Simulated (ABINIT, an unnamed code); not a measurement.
# A GW chain in ABINIT: CsPbBr3 (Pm-3m), part 2 of 3

Wanted: ground state, empty states, screening and self-energy for CsPbBr3 (Pm-3m).

ABINIT 10.8.3; PBE and many-body steps on it, plane waves. Known limits of the many-body steps: not at the basis limit; no spin-orbit coupling; coarse k mesh.

So far. Step 2 (Ground state): The gap is direct, at (0.500, 0.500, 0.500).

**3. Bands along the symmetry lines**

Level of this step: DFT, PBE, plane waves, norm-conserving pseudopotentials (ABINIT).

Levels along a band path, at the cheap level, show where the edges lie and whether the meshes to come will hold them.

File run.abi:

```
acell 3*1.0 Angstrom
rprim 
  5.948630820000 0.000000000000 0.000000000000
  0.000000000000 5.948630820000 0.000000000000
  0.000000000000 0.000000000000 5.948630820000
ntypat 3
znucl 55 82 35
natom 5
typat 1 2 3 3 3
xred 
  0.000000000000 0.000000000000 0.000000000000
  0.500000000000 0.500000000000 0.500000000000
  0.500000000000 0.500000000000 0.000000000000
  0.500000000000 0.000000000000 0.500000000000
  0.000000000000 0.500000000000 0.500000000000
pp_dirpath "pseudos"
pseudos "Cs.upf, Pb.upf, Br.upf"
ecut 34
iscf -2
irdden 1
kptopt 0
nkpt 26
kpt 
  0.00000000 0.00000000 0.00000000
  0.00000000 0.12500000 0.00000000
  0.00000000 0.25000000 0.00000000
  0.00000000 0.37500000 0.00000000
  0.00000000 0.50000000 0.00000000
  0.12500000 0.50000000 0.00000000
  0.25000000 0.50000000 0.00000000
  0.37500000 0.50000000 0.00000000
  0.50000000 0.50000000 0.00000000
  0.37500000 0.37500000 0.00000000
  0.25000000 0.25000000 0.00000000
  0.12500000 0.12500000 0.00000000
  0.00000000 0.00000000 0.00000000
  0.12500000 0.12500000 0.12500000
  0.25000000 0.25000000 0.25000000
  0.37500000 0.37500000 0.37500000
  0.50000000 0.50000000 0.50000000
  0.37500000 0.50000000 0.37500000
  0.25000000 0.50000000 0.25000000
  0.12500000 0.50000000 0.12500000
  0.00000000 0.50000000 0.00000000
  0.50000000 0.50000000 0.50000000
  0.50000000 0.50000000 0.37500000
  0.50000000 0.50000000 0.25000000
  0.50000000 0.50000000 0.12500000
  0.50000000 0.50000000 0.00000000
istwfk *1
nband 48
nbdbuf 2
tolwfr 1e-08
nstep 40
prtwf 0
prtvol 0
indata_prefix "in"
outdata_prefix "out"
tmpdata_prefix "tmp"
```

Launch:

```console
$ OMP_NUM_THREADS=1 mpirun -n 4 abinit run.abi > log
```

Numbers of over 12 decimals in the logs are rounded to 6 here.

What it wrote:

```text
.Version 10.8.3 of ABINIT. v10.8.2 released Aug 2026.

 Symmetries : space group Pm -3 m (#221); Bravais cP (primitive cubic)
[... echo of the input left out ...]
== DATASET  1 ==================================================================
-   mpi_nproc: 4, omp_nthreads: 1 (-1 if OMP is not activated)

--- !DatasetInfo
iteration_state: {dtset: 1, }
dimensions: {natom: 5, nkpt: 26, mband: 48, nsppol: 1, nspinor: 1, nspden: 1, mpw: 13512, }
cutoff_energies: {ecut:  34.0, pawecutdg:  -1.0, }
electrons: {nelect:   8.20000000E+01, charge:   0.00000000E+00, occopt:   1.00000000E+00, tsmear:   1.00000000E-02, }

 Real(R)+Recip(G) space primitive vectors, cartesian coordinates (Bohr,Bohr^-1):
 R(1)= 11.2412831  0.0000000  0.0000000  G(1)=  0.0889578  0.0000000  0.0000000
 R(2)=  0.0000000 11.2412831  0.0000000  G(2)=  0.0000000  0.0889578  0.0000000
 R(3)=  0.0000000  0.0000000 11.2412831  G(3)=  0.0000000  0.0000000  0.0889578
 Unit cell volume ucvol=  1.4205210E+03 bohr^3
 Angles (23,13,12)=  9.00000000E+01  9.00000000E+01  9.00000000E+01 degrees

 getcut: wavevector=  0.0000  0.0000  0.0000  ngfft=  60  60  60
         ecut(hartree)=     34.000   => boxcut(ratio)=   2.03344

--- Pseudopotential description ------------------------------------------------
- Cs Generated using ONCVPSP code by D. R. Hamann
- 55.00000   9.00000  171031                  znucl, zion, pspdat
12 -101130 3 -1 2414                          pspcod,pspxc,lmax,lloc,mmax
     nproj     2     2     2     2
  pspatm : epsatm=   22.81663564
         --- l  ekb(1:nproj) -->
             0    6.176104    0.756334
             1    6.263084    0.786397
             2    3.737592    0.906929
[...]
pspatm: atomic psp has been read  and splines computed

- Pb Generated using ONCVPSP code by D. R. Hamann
- 82.00000  22.00000  220131                  znucl, zion, pspdat
12 -101130 3 -1 1692                          pspcod,pspxc,lmax,lloc,mmax
     nproj     2     2     2     1
  pspatm : epsatm=   27.21822286
         --- l  ekb(1:nproj) -->
[...]
3    9.337611
 pspatm: atomic psp has been read  and splines computed

- Br Generated using ONCVPSP code by D. R. Hamann
- 35.00000  17.00000  171031                  znucl, zion, pspdat
12 -101130 2 -1 1098                          pspcod,pspxc,lmax,lloc,mmax
     nproj     2     2     2     0
  pspatm : epsatm=   32.00824270
         --- l  ekb(1:nproj) -->
[...]
pspatm: atomic psp has been read  and splines computed

--------------------------------------------------------------------------------

================================================================================
 prteigrs : about to open file out_EIG
 Non-SCF case, kpt    1 (  0.00000  0.00000  0.00000), residuals and eigenvalues=
  9.70E-09  4.19E-09  6.14E-09  8.38E-09  1.32E-09  2.52E-09  5.04E-09  1.26E-09
[...]
Non-SCF case, kpt   25 (  0.50000  0.50000  0.12500), residuals and eigenvalues=
[...]
Non-SCF case, kpt   26 (  0.50000  0.50000  0.00000), residuals and eigenvalues=
[...]
-9.2962E-03 -9.2962E-03 -7.5966E-03  1.4453E-02  4.4269E-02  1.4865E-01
  1.4865E-01  2.4812E-01  2.6408E-01  2.7734E-01  2.8272E-01  2.9754E-01

--- !ResultsGS
iteration_state: {dtset: 1, }
comment   : Summary of ground state results
lattice_vectors:
- [ 11.2412831,   0.0000000,   0.0000000, ]
- [  0.0000000,  11.2412831,   0.0000000, ]
- [  0.0000000,   0.0000000,  11.2412831, ]
lattice_lengths: [  11.24128,   11.24128,   11.24128, ]
lattice_angles: [ 90.000,  90.000,  90.000, ] # degrees, (23, 13, 12)
lattice_volume:   1.4205210E+03
convergence: {deltae:  0.000E+00, res2:  0.000E+00, residm:  9.997E-09, diffor:  0.000E+00, }
etotal    :  -6.39528861E+02
entropy   :   0.00000000E+00
fermie    :   6.77689292E-02
cartesian_stress_tensor: null
pressure_GPa: null
xred      :
- [  0.0000E+00,   0.0000E+00,   0.0000E+00, Cs]
- [  5.0000E-01,   5.0000E-01,   5.0000E-01, Pb]
- [  5.0000E-01,   5.0000E-01,   0.0000E+00, Br]
- [  5.0000E-01,   0.0000E+00,   5.0000E-01, Br]
- [  0.0000E+00,   5.0000E-01,   5.0000E-01, Br]
cartesian_forces: null
force_length_stats: {min: null, max: null, mean: null, }

 Integrated electronic density in atomic spheres:
 ------------------------------------------------
 Atom  Sphere_radius  Integrated_density
[...]
================================================================================

 ----iterations are completed or convergence reached----

 Mean square residual over all n,k,spin=   63.241E-10; max=  99.969E-10
 reduced coordinates (array xred) for    5 atoms
[...]
0.500000000000      0.000000000000      0.500000000000
       0.000000000000      0.500000000000      0.500000000000

 cartesian coordinates (angstrom) at end:
    1      0.000000     0.000000     0.000000
    2      2.974315     2.974315     2.974315
    3      2.974315     2.974315     0.000000
    4      2.974315     0.000000     2.974315
    5      0.000000     2.974315     2.974315
 length scales=  1.889726125908  1.889726125908  1.889726125908 bohr
              =  1.000000000000  1.000000000000  1.000000000000 angstroms
 prteigrs : about to open file out_EIG
 Eigenvalues (hartree) for nkpt=  26  k points:
 kpt#   1, nband= 48, wtk=  1.00000, kpt=  0.0000  0.0000  0.0000 (reduced coord)
[...]
kpt#   2, nband= 48, wtk=  1.00000, kpt=  0.0000  0.1250  0.0000 (reduced coord)
[...]
kpt#   3, nband= 48, wtk=  1.00000, kpt=  0.0000  0.2500  0.0000 (reduced coord)
[...]
kpt#  25, nband= 48, wtk=  1.00000, kpt=  0.5000  0.5000  0.1250 (reduced coord)
[...]
kpt#  26, nband= 48, wtk=  1.00000, kpt=  0.5000  0.5000  0.0000 (reduced coord)
[...]
-0.07035   -0.03290   -0.01218   -0.01218   -0.00930   -0.00930   -0.00760    0.01445
   0.04427    0.14865    0.14865    0.24812    0.26408    0.27734    0.28272    0.29754

== END DATASET(S) ==============================================================
================================================================================

 -outvars: echo values of variables after computation  --------
            nband          48
             nkpt          26
          spgroup         221
 [... the other variables as echoed above ...]

 Calculation completed.
```

This step gave:

```yaml
gap: 1.690 eV
k_of_the_valence_top: 0.5, 0.5, 0.5
k_of_the_conduction_bottom: 0.5, 0.5, 0.5
least_direct_gap: 1.690 eV
```

The gap is 1.690 eV, as in the run before at this level.

The electronic bands at the labelled points (eV, zero at the top of the highest filled band):

| point | band 38 | band 39 | band 40 | band 41 | band 42 | band 43 | band 44 | band 45 |
| --- | --- | --- | --- | --- | --- | --- | --- | --- |
| Γ | -1.89 | -1.79 | -1.79 | -1.79 | 3.19 | 4.35 | 4.35 | 5.09 |
| X | -2.01 | -1.89 | -1.89 | -1.30 | 2.65 | 4.60 | 5.22 | 5.31 |
| M | -2.10 | -2.05 | -1.45 | -0.64 | 2.20 | 2.20 | 4.91 | 5.34 |
| Γ | -1.89 | -1.79 | -1.79 | -1.79 | 3.19 | 4.35 | 4.35 | 5.09 |
| R | -1.44 | -1.44 | -1.44 | 0.00 | 1.69 | 1.69 | 1.69 | 4.69 |
| X | -2.01 | -1.89 | -1.89 | -1.30 | 2.65 | 4.60 | 5.22 | 5.31 |
| jump to R | -1.44 | -1.44 | -1.44 | 0.00 | 1.69 | 1.69 | 1.69 | 4.69 |
| M | -2.10 | -2.05 | -1.45 | -0.64 | 2.20 | 2.20 | 4.91 | 5.34 |

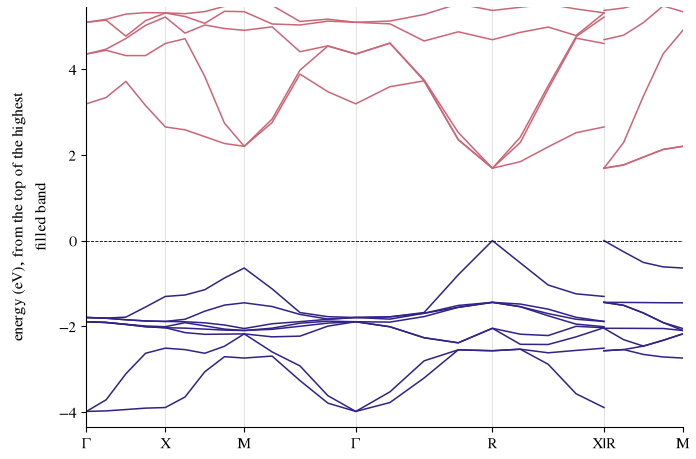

Electronic bands along the path; lines of filled and empty bands in two colours.

**4. Empty states on the mesh, 2×2×2 mesh, 582 bands**

The sums over transitions need many empty states on a uniform mesh; this step solves for them.

File run.abi:

```
acell 3*1.0 Angstrom
rprim 
  5.948630820000 0.000000000000 0.000000000000
  0.000000000000 5.948630820000 0.000000000000
  0.000000000000 0.000000000000 5.948630820000
ntypat 3
znucl 55 82 35
natom 5
typat 1 2 3 3 3
xred 
  0.000000000000 0.000000000000 0.000000000000
  0.500000000000 0.500000000000 0.500000000000
  0.500000000000 0.500000000000 0.000000000000
  0.500000000000 0.000000000000 0.500000000000
  0.000000000000 0.500000000000 0.500000000000
pp_dirpath "pseudos"
pseudos "Cs.upf, Pb.upf, Br.upf"
ecut 34
ngkpt 2 2 2
nshiftk 1
shiftk 0 0 0
kptopt 1
chksymbreak 0
iscf -2
irdden 1
istwfk *1
nband 582
nbdbuf 52
tolwfr 1e-09
nstep 60
prtvol 0
indata_prefix "in"
outdata_prefix "out"
tmpdata_prefix "tmp"
```

What it wrote:

```text
.Version 10.8.3 of ABINIT. v10.8.2 released Aug 2026.

 Symmetries : space group Pm -3 m (#221); Bravais cP (primitive cubic)
[... echo of the input left out ...]
== DATASET  1 ==================================================================
-   mpi_nproc: 4, omp_nthreads: 1 (-1 if OMP is not activated)

--- !DatasetInfo
iteration_state: {dtset: 1, }
dimensions: {natom: 5, nkpt: 4, mband: 582, nsppol: 1, nspinor: 1, nspden: 1, mpw: 13512, }
cutoff_energies: {ecut:  34.0, pawecutdg:  -1.0, }
electrons: {nelect:   8.20000000E+01, charge:   0.00000000E+00, occopt:   1.00000000E+00, tsmear:   1.00000000E-02, }

 Real(R)+Recip(G) space primitive vectors, cartesian coordinates (Bohr,Bohr^-1):
 R(1)= 11.2412831  0.0000000  0.0000000  G(1)=  0.0889578  0.0000000  0.0000000
 R(2)=  0.0000000 11.2412831  0.0000000  G(2)=  0.0000000  0.0889578  0.0000000
 R(3)=  0.0000000  0.0000000 11.2412831  G(3)=  0.0000000  0.0000000  0.0889578
 Unit cell volume ucvol=  1.4205210E+03 bohr^3
 Angles (23,13,12)=  9.00000000E+01  9.00000000E+01  9.00000000E+01 degrees

 getcut: wavevector=  0.0000  0.0000  0.0000  ngfft=  60  60  60
         ecut(hartree)=     34.000   => boxcut(ratio)=   2.03344

--- Pseudopotential description ------------------------------------------------
- Cs Generated using ONCVPSP code by D. R. Hamann
- 55.00000   9.00000  171031                  znucl, zion, pspdat
12 -101130 3 -1 2414                          pspcod,pspxc,lmax,lloc,mmax
     nproj     2     2     2     2
  pspatm : epsatm=   22.81663564
         --- l  ekb(1:nproj) -->
             0    6.176104    0.756334
             1    6.263084    0.786397
             2    3.737592    0.906929
[...]
pspatm: atomic psp has been read  and splines computed

- Pb Generated using ONCVPSP code by D. R. Hamann
- 82.00000  22.00000  220131                  znucl, zion, pspdat
12 -101130 3 -1 1692                          pspcod,pspxc,lmax,lloc,mmax
     nproj     2     2     2     1
  pspatm : epsatm=   27.21822286
         --- l  ekb(1:nproj) -->
[...]
3    9.337611
 pspatm: atomic psp has been read  and splines computed

- Br Generated using ONCVPSP code by D. R. Hamann
- 35.00000  17.00000  171031                  znucl, zion, pspdat
12 -101130 2 -1 1098                          pspcod,pspxc,lmax,lloc,mmax
     nproj     2     2     2     0
  pspatm : epsatm=   32.00824270
         --- l  ekb(1:nproj) -->
[...]
pspatm: atomic psp has been read  and splines computed

--------------------------------------------------------------------------------

================================================================================
 prteigrs : about to open file out_EIG
 Non-SCF case, kpt    1 (  0.00000  0.00000  0.00000), residuals and eigenvalues=
  3.01E-10  4.08E-10  4.96E-10  5.17E-10  1.33E-10  1.35E-10  1.57E-10  2.13E-10
  1.18E-10  1.63E-10  1.41E-10  1.45E-10  1.60E-10  1.87E-10  1.27E-10  1.90E-10
  1.74E-10  1.72E-10  1.70E-10  5.05E-10  4.81E-10  4.11E-10  2.09E-10  3.27E-10
[...]
8.75E-04  2.62E-04  4.61E-04  6.76E-04  7.09E-04  9.35E-04
 -5.0603E+00 -2.9177E+00 -2.9177E+00 -2.9177E+00 -2.1445E+00 -2.1445E+00
 -2.1445E+00 -2.1430E+00 -2.1430E+00 -2.1430E+00 -2.1430E+00 -2.1430E+00
[...]
3.8733E+00  3.8837E+00  3.8865E+00  3.8905E+00  3.8938E+00  3.8980E+00
 prteigrs : prtvol=0 or 1, do not print more k-points.

--- !ResultsGS
iteration_state: {dtset: 1, }
comment   : Summary of ground state results
lattice_vectors:
- [ 11.2412831,   0.0000000,   0.0000000, ]
- [  0.0000000,  11.2412831,   0.0000000, ]
- [  0.0000000,   0.0000000,  11.2412831, ]
lattice_lengths: [  11.24128,   11.24128,   11.24128, ]
lattice_angles: [ 90.000,  90.000,  90.000, ] # degrees, (23, 13, 12)
lattice_volume:   1.4205210E+03
convergence: {deltae:  0.000E+00, res2:  0.000E+00, residm:  9.928E-10, diffor:  0.000E+00, }
etotal    :  -6.39528861E+02
entropy   :   0.00000000E+00
fermie    :   6.77689292E-02
cartesian_stress_tensor: null
pressure_GPa: null
xred      :
- [  0.0000E+00,   0.0000E+00,   0.0000E+00, Cs]
- [  5.0000E-01,   5.0000E-01,   5.0000E-01, Pb]
- [  5.0000E-01,   5.0000E-01,   0.0000E+00, Br]
- [  5.0000E-01,   0.0000E+00,   5.0000E-01, Br]
- [  0.0000E+00,   5.0000E-01,   5.0000E-01, Br]
cartesian_forces: null
force_length_stats: {min: null, max: null, mean: null, }

 Integrated electronic density in atomic spheres:
 ------------------------------------------------
 Atom  Sphere_radius  Integrated_density
[...]
================================================================================

 ----iterations are completed or convergence reached----

 Mean square residual over all n,k,spin=   35.223E-11; max=  99.278E-11
 reduced coordinates (array xred) for    5 atoms
[...]
0.500000000000      0.000000000000      0.500000000000
       0.000000000000      0.500000000000      0.500000000000

 cartesian coordinates (angstrom) at end:
    1      0.000000     0.000000     0.000000
    2      2.974315     2.974315     2.974315
    3      2.974315     2.974315     0.000000
    4      2.974315     0.000000     2.974315
    5      0.000000     2.974315     2.974315
 length scales=  1.889726125908  1.889726125908  1.889726125908 bohr
              =  1.000000000000  1.000000000000  1.000000000000 angstroms
 prteigrs : about to open file out_EIG
 Eigenvalues (hartree) for nkpt=   4  k points:
 kpt#   1, nband=582, wtk=  0.12500, kpt=  0.0000  0.0000  0.0000 (reduced coord)
[...]
3.80792    3.80793    3.81860    3.82515    3.82528    3.83447    3.83450    3.83461
   3.84252    3.84266    3.85097    3.85123    3.85234    3.86150    3.86771    3.86950
   3.87329    3.88369    3.88654    3.89051    3.89384    3.89798
 prteigrs : prtvol=0 or 1, do not print more k-points.

== END DATASET(S) ==============================================================
================================================================================

 -outvars: echo values of variables after computation  --------
            nband         582
             nkpt           4
          spgroup         221
 [... the other variables as echoed above ...]

 Calculation completed.
```

Numbers from this step:

```
gap                                                           : 1.690 eV
k of the valence top                                          : 0.5, 0.5, 0.5
k of the conduction bottom                                    : 0.5, 0.5, 0.5
least direct gap                                              : 1.690 eV
k points computed                                             : 4
lowest point of the top converged band, above the valence top : 95.5675 eV
```

On this mesh the gap is 1.690 eV.

**5. Screening, 2×2×2 mesh, 530 bands, screening to 217.7 eV**

The RPA dielectric matrix is built and inverted for each q.

This step: RPA screening on PBE, plane waves, norm-conserving pseudopotentials.

run.abi: that of step 4 with these lines changed.

```diff
@@ -23,10 +23,11 @@
 chksymbreak 0
-iscf -2
-irdden 1
 istwfk *1
-nband 582
-nbdbuf 52
-tolwfr 1e-09
-nstep 60
-prtvol 0
+occopt 1
+irdwfk 1
+optdriver 3
+nband 530
+ecuteps 8
+inclvkb 2
+awtr 1
+symchi 1
 indata_prefix "in"
```

What it wrote:

```text
.Version 10.8.3 of ABINIT. v10.8.2 released Aug 2026.

 Symmetries : space group Pm -3 m (#221); Bravais cP (primitive cubic)
[... echo of the input left out ...]
== DATASET  1 ==================================================================
-   mpi_nproc: 4, omp_nthreads: 1 (-1 if OMP is not activated)

--- !DatasetInfo
iteration_state: {dtset: 1, }
dimensions: {natom: 5, nkpt: 4, mband: 530, nsppol: 1, nspinor: 1, nspden: 1, mpw: 13512, }
cutoff_energies: {ecut:  34.0, pawecutdg:  -1.0, }
electrons: {nelect:   8.20000000E+01, charge:   0.00000000E+00, occopt:   1.00000000E+00, tsmear:   1.00000000E-02, }

 SCREENING: Calculation of the susceptibility and dielectric matrices

 Based on a program developped by R.W. Godby, V. Olevano, G. Onida, and L. Reining.
 Incorporated in ABINIT by V. Olevano, G.-M. Rignanese, and M. Torrent.
.Using double precision arithmetic ; gwpc =  8

[... cell and pseudopotentials left out ...]
--------------------------------------------------------------------------------

 ==== K-mesh for the wavefunctions ====
 Number of points in the irreducible wedge :     4
[... list of points left out ...]
 Together with 48 symmetry operations and time-reversal symmetry
 yields     8 points in the full Brillouin Zone.

 ==== Q-mesh for the screening function ====
 Number of points in the irreducible wedge :     4
[... list of points left out ...]
 Together with 48 symmetry operations and time-reversal symmetry
 yields     8 points in the full Brillouin Zone.

 setmesh: FFT mesh size selected  =    45x   45x   45
          total number of points  =        91125

 vcoul_init : cutoff-mode = AUXILIARY_FUNCTION
 q-points for optical limit:   1
     1)      0.000010    0.000020    0.000030

- screening: taking advantage of time-reversal symmetry
- Maximum band index for partially occupied states nbvw = 41
- Remaining bands to be divided among processors   nbcw = 489
- Number of bands treated by each node ~122

 Number of electrons calculated from density =   82.0000; Expected =   82.0000
 average of density, n =  0.057725
 r_s =    1.6051
 omega_plasma =   23.1760 [eV]

 calculating chi0 at frequencies [eV] :
  1    0.000000E+00    0.000000E+00
  2    0.000000E+00    2.317601E+01

--------------------------------------------------------------------------------
  q-point number  1        q = ( 0.000000, 0.000000, 0.000000) [r.l.u.]
--------------------------------------------------------------------------------
[... chi0 elements left out ...]
 For q-point:  0.000010 0.000020 0.000030
  dielectric constant =   9.1066
  dielectric constant without local fields =  10.3138

  Average fulfillment of the sum rule on Im[epsilon] for q-point    1 :     77.99  [%]
[... wings left out ...]
  q-point number  2        q = ( 0.500000, 0.000000, 0.000000) [r.l.u.]
--------------------------------------------------------------------------------
[... chi0 elements left out ...]
  Average fulfillment of the sum rule on Im[epsilon] for q-point    2 :     82.12  [%]

 [... 2 further q-points ...]
```

Numbers from this step:

| Quantity | Value |
| --- | --- |
| ε∞ with local fields, on this mesh, along the program's q direction | 9.107 |
| the same without local fields | 10.31 |
| plasma frequency | 23.18 eV |
| plane waves in the screening matrix | 1551 |

Local fields lower ε∞ by 12 %. On a Γ-centred mesh this coarse the value itself is usually too large, while a short band sum pulls it down.

[end of part 2 of 3]

[Paths, hosts, dates, memory and timing lines, banners, echoed tables and standing remarks are left out of the program output.]

[Logs are printed without paths, hosts, clocks, repeated set-up lines and the standing remarks that a program may print on its own settings, such as how far it seeks lower states.]

[Runs of the session that timed out or met a known fault of the program may be left out.]

[Hosts, paths, dates, database ids (printed as entryN), source tags and the programs' standing remarks are cut or masked in the printed files.]

[G0W0 gaps are taken among the corrected bands and points alone; a level outside them can change the order at an edge.]

[Where the unnamed code stands beside ABINIT at settings called matched, ABINIT's density can come from a denser mesh and the files from another edition; pairs whose starting gaps differed by over 0.03 eV were left out, so agreement reads better than it is.]
